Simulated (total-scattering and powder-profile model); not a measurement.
# How far must one measure? G(r) of CsBrF₆ and the range of Q

CsBrF₆, trigonal, space group R3̄ (No. 148), with a = 7.799 Å and c = 7.963 Å. G(r) was computed from the structure for X-rays, with the data cut at Q = 12 and 16 Å⁻¹.

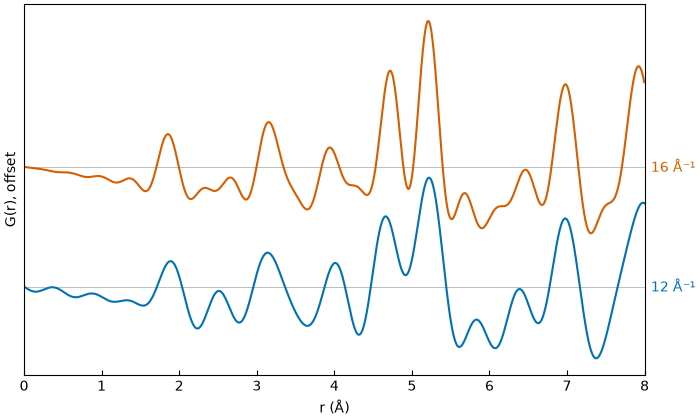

Two distances can be told apart only if they differ by about π/Q_max, which is 0.26 Å at 12 Å⁻¹ and 0.20 Å at 16 Å⁻¹. The cut also leaves ripples around every peak, with a period of about 2π/Q_max, 0.52 Å in the lowest curve. They are no distances, though they look like small peaks.
